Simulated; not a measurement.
## Single-point calculation, with input and output: C2H6F2OSi

C2H6F2OSi, multiplicity 5, SMILES C[SiH](F)OCF, computed with UKS B3LYP5/x2c-TZVPPall.

Some settings of this run were made unusual or wrong on purpose. The geometry comes from this level: PBE0-D4/def2-TZVP.

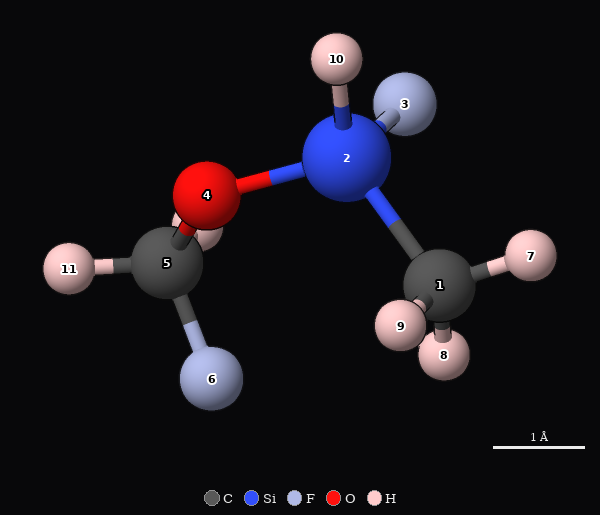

Figure 1. The structure as given in the input (ball-and-stick view, seen at a tilt; atoms are numbered from 1 in the order of the input).

Input file:
```yaml
crystal:
  periodic: [false, false, false]
  atoms:
    - {symbol: C, position_ang: [0.108366, -0.105173, 1.764243]}
    - {symbol: Si, position_ang: [1.013201, -0.266208, 0.166952]}
    - {symbol: F, position_ang: [0.967857, -1.799137, -0.291219]}
    - {symbol: O, position_ang: [0.358477, 0.635630, -1.045099]}
    - {symbol: C, position_ang: [-0.830973, 0.412809, -1.690821]}
    - {symbol: F, position_ang: [-1.888340, 0.541277, -0.814434]}
    - {symbol: H, position_ang: [0.590525, -0.701737, 2.542526]}
    - {symbol: H, position_ang: [-0.925471, -0.439826, 1.656260]}
    - {symbol: H, position_ang: [0.095391, 0.938058, 2.088891]}
    - {symbol: H, position_ang: [2.426670, 0.156151, 0.229959]}
    - {symbol: H, position_ang: [-0.954217, 1.171720, -2.466347]}
    - {symbol: H, position_ang: [-0.884483, -0.598862, -2.106910]}
basis:
  gaussian: {orbitals: x2c-TZVPPall}
magnetization: {spin_polarized: true, initial_magnetization: 4}
hamiltonian: {xc: {name: B3LYP5}}
accuracy: high
```

Run as:
```bash
dft run in.yaml --threads 4 --pin off --events-out ev --progress --plain --max-ram 10444MiB
```

The program's output:
```
Functional definition: B3LYP5
  name "B3LYP5"
  cite "Stephens, Devlin, Chabalowski & Frisch, J. Phys. Chem. 98, 11623 (1994) doi:10.1021/j100096a001"
  cite "Becke, Phys. Rev. A 38, 3098 (1988) doi:10.1103/PhysRevA.38.3098"
  cite "Lee, Yang & Parr, Phys. Rev. B 37, 785 (1988) doi:10.1103/PhysRevB.37.785"
  cite "Vosko, Wilk & Nusair, Can. J. Phys. 58, 1200 (1980) doi:10.1139/p80-159"
  parameter a0 = 0.2
  parameter ax = 0.72
  parameter ac = 0.81
  exchange = (1 - a0 - ax)*slater_x + ax*b88_x + a0*exact_x
  correlation = (1 - ac)*vwn5_c + ac*lyp_c
4996 factors; integrals over basis functions are off by at most 3.3e-8 eV
mean field evaluation 1: about -17527.1736 eV, gradient 5.3e1 eV
mean field evaluation 2: about -17499.5532 eV, gradient 9.5e1 eV
mean field evaluation 4: about -17538.1082 eV, gradient 1.8e1 eV
mean field evaluation 8: about -17539.7165 eV, gradient 9.0e-1 eV
mean field evaluation 16: about -17539.9776 eV, gradient 6.7e-2 eV
mean field evaluation 32: about -17539.9780 eV, gradient 1.3e-3 eV
mean field evaluation 64: about -17539.8856 eV, gradient 5.5e-1 eV
mean field evaluation 96: about -17539.3044 eV, gradient 8.8e-1 eV
mean field -17539.97795897 eV, -644.5823009682 hartree, gradient 9.7e-8 eV, S^2 6.006966; 9 other end points of the search recorded, 0 dependent functions left out
reference -17539.97800591 eV, -644.5823026930 hartree; 31, 27 occupied and 250, 254 virtual orbitals, 4996 factors
Total energy: -17539.97800591 eV, -644.5823026930 hartree
Relativity: scalar
```

Outcome:

- outcome: converged
- total energy: −17539.9780 eV
- ⟨S²⟩: 6.007
- SCF solution under orbital rotations: stable
- hardware: 4 threads of Arm Neoverse V2, 23 GiB of memory available, shared host
- wall time: 61 s (CPU time 3.9 min)
- peak memory: 2.8 GiB

A setting was made wrong on purpose: spin. The program still converged, but the numbers can't be taken as results for the intended system.
